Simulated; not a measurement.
# Predicting a coupling of CaV2O5 from a short series in U

One exchange coupling of CaV2O5 was computed for several values of U. Fit a simple law to all rows but one, and predict the row left out.

Method: PBEsol with U = 3.2 eV on V d; plane-wave spin-polarised DFT, collinear, default PAW files, exchange couplings from one run's states.

In doubt: warnings of the run leave room for a lower electronic state (in some of the runs), so energies may not be the lowest and differences between runs may mislead.

### Step 1. Starting point

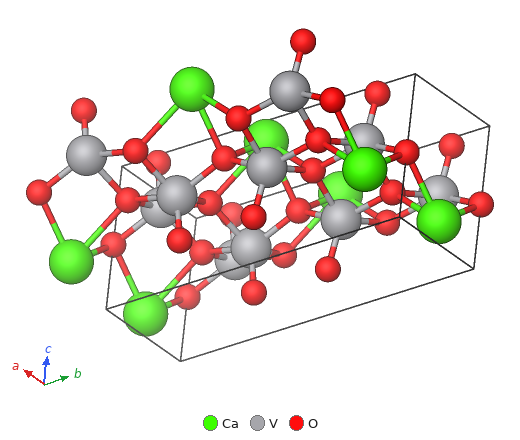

The cell as given, from a free direction (calcium green, vanadium grey, oxygen red). 2×1×1 cells are drawn. Some periodic images of atoms are drawn too.

### Step 2. The reference run

input.yaml

```yaml
crystal:
  lattice:
    - [3.57288674, 0.0, 0.0]
    - [0.0, 11.33323041, 0.0]
    - [0.0, 0.0, 4.95768677]
  atoms:
    - { symbol: Ca, position: [0.5, 0.0, 0.14977325] }
    - { symbol: Ca, position: [0.0, 0.5, 0.85022675] }
    - { symbol: V, position: [0.0, 0.84654284, 0.61243762], spin: 0.7 }
    - { symbol: V, position: [0.5, 0.65345716, 0.38756238], spin: -0.7 }
    - { symbol: V, position: [0.5, 0.34654284, 0.38756238], spin: 0.7 }
    - { symbol: V, position: [0.0, 0.15345716, 0.61243762], spin: -0.7 }
    - { symbol: O, position: [0.5, 0.5, 0.54855553] }
    - { symbol: O, position: [0.0, 0.0, 0.45144447] }
    - { symbol: O, position: [0.5, 0.82433286, 0.46681712] }
    - { symbol: O, position: [0.0, 0.67566714, 0.53318288] }
    - { symbol: O, position: [0.5, 0.17566714, 0.46681712] }
    - { symbol: O, position: [0.0, 0.32433286, 0.53318288] }
    - { symbol: O, position: [0.0, 0.12616561, 0.94228361] }
    - { symbol: O, position: [0.5, 0.37383439, 0.05771639] }
    - { symbol: O, position: [0.5, 0.62616561, 0.05771639] }
    - { symbol: O, position: [0.0, 0.87383439, 0.94228361] }
magnetization:
  spin_polarized: true
kpoints:
  mp_grid: { grid: [8, 4, 6] }
  band_path:
    path:
      - [0.0, 0.0, 0.0]
      - [0.5, 0.0, 0.0]
      - [0.5, 0.5, 0.0]
      - [0.0, 0.0, 0.0]
      - [0.0, 0.0, 0.5]
      - [0.5, 0.5, 0.5]
      - [0.0, 0.5, 0.0]
    npoints: 11
hamiltonian:
  xc: pbesol
  hubbard:
    sites: [{ species: V, l: d, u_eff: 3.2, starting_ns: occupation_matrices }]
scf:
  occupations: { method: fermi_dirac, width: 0.1 }
  lower_state_search: "off"
output:
  write_bands: true
  eigenstates:
    nscf_kmesh: { grid: [10, 4, 8] }
    top_band: c132
    exchange_couplings: { magnetic: [{ species: V }] }
checkpoint:
  read: ground.run
```

Started as:

```console
$ dft run input.yaml --threads 32 --pin off --max-ram 143360MiB --backend cuda --events-out ev --progress --plain --runs-dir out
```

Numbers of over 12 decimals in the logs are rounded to 6 here.

Log:

```text
[...]
k-point 59 ↓: bands = ["-57.0757", "-57.0757", "-56.0779", "-56.0779", "-31.4099", "-31.4099", "-30.9964", "-30.9964", "-30.9295", "-30.9295", "-30.8686", "-30.8686", "-30.7957", "-30.7957", "-29.7140", "-29.7140", "-29.6156", "-29.6156", "-12.3866", "-12.3866", "-12.0309", "-12.0309", "-11.9992", "-11.9992", "-9.7878", "-9.7878", "-9.7547", "-9.7547", "-9.3078", "-9.3078", "-9.1351", "-9.1351", "-8.7509", "-8.7509 [...]
Occupation matrices written to <dir>
[key lines of the parts left out:]
SCF converged after 13 iterations
```

It took 62 s on 1 × NVIDIA GB200 with 32 threads of Arm Neoverse V2, shared host; peak memory 7.7 GiB; 12 min of CPU time.

The state is antiferromagnetic, the couplings are taken by the formula for constrained moments, and E = −Σ J_ij e_i·e_j over ordered pairs of unit vectors. The series follows the V–V pairs at 3.48 Å that are the strongest in this run. The other runs read the same saved state with another U_eff and converge it again.

### Step 3. The series

| U (eV) | J (meV) | mean-field temperature (K) | largest moment (μB) | cheapest rotation on the mesh | gap |
| --- | --- | --- | --- | --- | --- |
| 0 | -11.23 | 142 | 0.60 | negative | open |
| 1.92 | ? | ? | ? | ? | ? |
| 3.2 | -6.356 | 73.4 | 0.70 | negative | open |
| 4.48 | -5.085 | 61.0 | 0.72 | negative | open |

The cheapest rotation is the lowest energy of a small turn of the moments; a negative one marks a state that is not the lowest by its couplings. Wanted: J at U = 1.92 eV.

### Step 4. The fit

As a first guess: antiferromagnetic exchange by virtual hops, direct or through an anion, goes as t²/(U + Δ) in its simplest form, with a hopping t and an offset Δ that U does not change. Then 1/|J| is a straight line in U: 1/|J| = a + b U.

| x = U | y = 1/\|J\| | x − x̄ | y − ȳ | fit |
| --- | --- | --- | --- | --- |
| 0 | 0.08905 | -2.56 | -0.0586 | 0.08751 |
| 3.2 | 0.1573 | 0.640 | 0.00965 | 0.1627 |
| 4.48 | 0.1967 | 1.92 | 0.0490 | 0.1928 |

With x̄ = 2.56 and ȳ = 0.1477, least squares gives b = Σ(x − x̄)(y − ȳ)/Σ(x − x̄)² = 0.02350 and a = ȳ − b x̄ = 0.08751. At x = 1.92 the line gives y = 0.1326, so J = -7.54 meV.

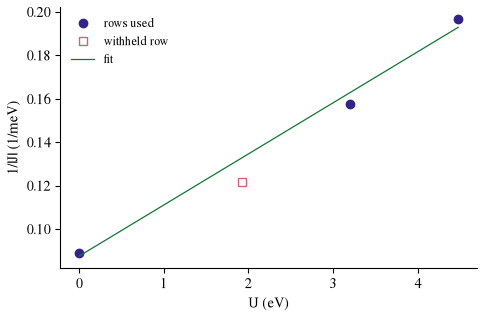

The straight-line fit, with the withheld run beside it.

### Step 5. Results

| Quantity | Value |
| --- | --- |
| J predicted by the fit | -7.54 meV |
| J of the withheld run | -8.24 meV |
| mean-field temperature of the withheld run | 92.1 K |
| largest moment of the withheld run | 0.670 μB |
| its cheapest rotation and gap | negative, open |

What this shows: The fit predicts -7.54 meV, and the withheld run gave -8.24 meV: a miss of 8.5 %. The line holds the rows used within 4 % of J. No offset Δ is read from this fit. In 4 of the 4 runs the program gave no Tyablikov temperature (state not lowest). In every row the state is not the lowest by its own couplings, so another order may lie lower. Where the cheapest rotation is negative the state is not the lowest by its own couplings, or nearly so, and the mean-field temperature can be that of another order; the fit is made on J alone.

Caveats: Temperatures are mean-field values for classical spins, which lie above the model's own transition. Against total energies, these couplings put the other orders at 0.074 meV («antiferro q=(0,0,1/2) +−−++−−+», self-consistent 0.035), 4.7 meV («ferro ++++», self-consistent 4.3), 7.0 meV («antiferro q=(0,1/2,1/2) +−−++−−+», self-consistent 7.0) and 14 meV («antiferro +−−+», self-consistent 14) a magnetic atom above «antiferro +−+−» (free energies at a smearing of 0.1 eV; pairs out to 8.6 Å, the last 1 Å of which moves the sums by up to 0.023 meV; q in fractions of the reciprocal vectors of the smallest cell). The cell is a computed entry of a database, at its computed volume; whether it is the phase that this substance takes at low temperature was not checked, so the results belong to this structure alone. The program's own search for lower states was off in the run that this rests on.

[Logs and program files are shortened in this print: banners, set-up blocks, solver, clock and traceback lines can be left out without a mark of their own.]

[Logs are printed without paths, hosts, clocks, repeated set-up lines and the standing remarks that a program may print on its own settings, such as how far it seeks lower states.]

[Hosts, paths, dates, database ids (printed as entryN), source tags and the programs' standing remarks are cut or masked in the printed files.]

[Where a cell is said to come from a database of computed structures, the database is the Materials Project.]
